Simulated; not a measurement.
Consider Pb8N (slab).

Input file:

```
crystal:
  lattice:
    - [6.904318896, 0.0, 0.0]
    - [-3.452159448, 5.9793155597, 0.0]
    - [0.0, 0.0, 18.0587621687]
  atoms:
    - { symbol: Pb, position: [0.3333333333, 0.1666666667, 0.221499124] }
    - { symbol: Pb, position: [0.3333333333, 0.6666666667, 0.221499124] }
    - { symbol: Pb, position: [0.8333333333, 0.1666666667, 0.221499124] }
    - { symbol: Pb, position: [0.8333333333, 0.6666666667, 0.221499124] }
    - { symbol: Pb, position: [0.1666666667, 0.3333333333, 0.3631900186] }
    - { symbol: Pb, position: [0.1666666667, 0.8333333333, 0.3631900186] }
    - { symbol: Pb, position: [0.6666666667, 0.3333333333, 0.3631900186] }
    - { symbol: Pb, position: [0.6666666667, 0.8333333333, 0.3631900186] }
    - { symbol: "N", position: [0.1666666667, 0.4166666667, 0.4686789764] }
basis:
  ecutwfc: 420
kpoints:
  mp_grid: { grid: [6, 6, 1] }
hamiltonian:
  xc: lda
scf:
  occupations: { method: gaussian, width: 0.1 }
output:
  forces: true
  eigenvalues: true
  write_density: true
  write_potential: true
  elf: true
  volumetric_format: npy
relax:
  adjacent_minimum: "off"
  f_tol: 0.025
  max_steps: 16
  constraints: [{ sites: [0, 1, 2, 3, 4, 5, 6, 7] }, { sites: [8], fix: xy }]
efield:
  axis: 3
  dipole_correction: true
  ramp_width: 0.04
```

Command:

```sh
dft run input.yaml --threads 4 --pin off --max-ram 12288MiB --backend cpu --events-out ev --progress --plain --runs-dir out
```

A point of a scan over the structure, not its minimum; not relaxed (largest force 0.7 eV/Å); computed without spin polarisation.

Theory: DFT LDA, scalar-relativistic, plane waves, PAW.

Question: What will maps of the valence pseudo-density and electron localisation function show?

Answer: Pb–N (1.98 Å): the density is about 0.99 e/Å³ at the midpoint; the ELF peaks at about 0.70 in the valence shell of N, 0.6 Å from its nucleus, and is about 0.35 at the midpoint.

Question: Metal or insulator at this level of theory?

Answer: It is metallic or semimetallic at this level of theory: no gap opens.

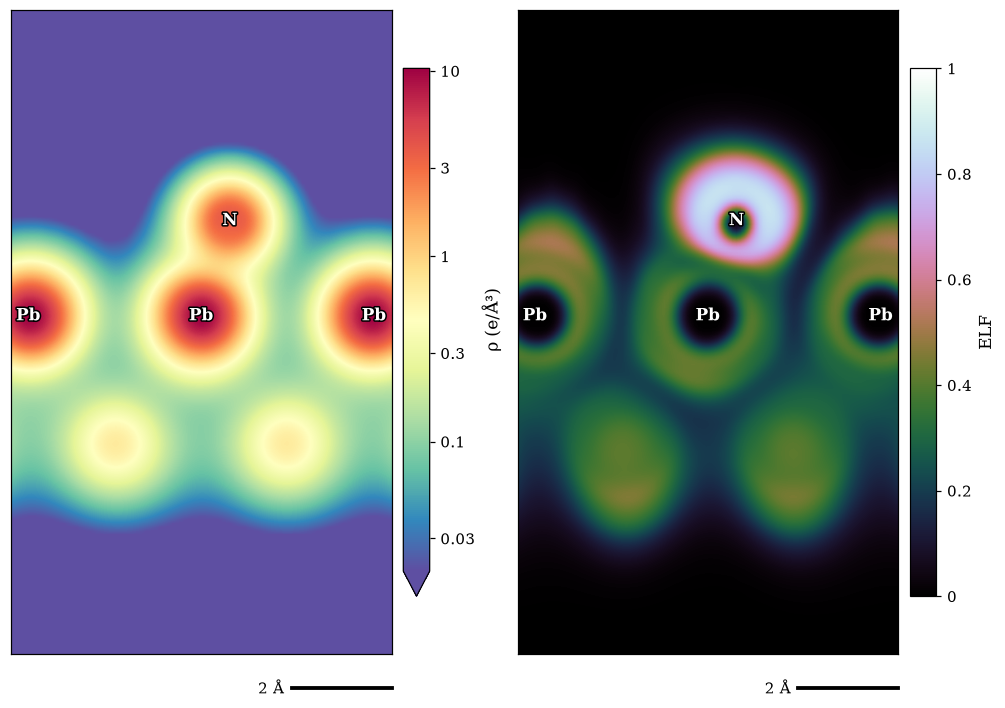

Computed valence pseudo-density and electron localisation function on the (100) plane of the calculation cell, a cut from vacuum to vacuum, in this order. 

In a PAW calculation such maps are meaningful between the atoms, not at the nuclei.

Cost: the LDA relaxation behind this (9 atoms in its input) took 32 s on 4 threads of Intel Xeon 6975P-C (Granite Rapids), with a peak memory of 1.8 GiB. The host was shared, and the program was a development build.
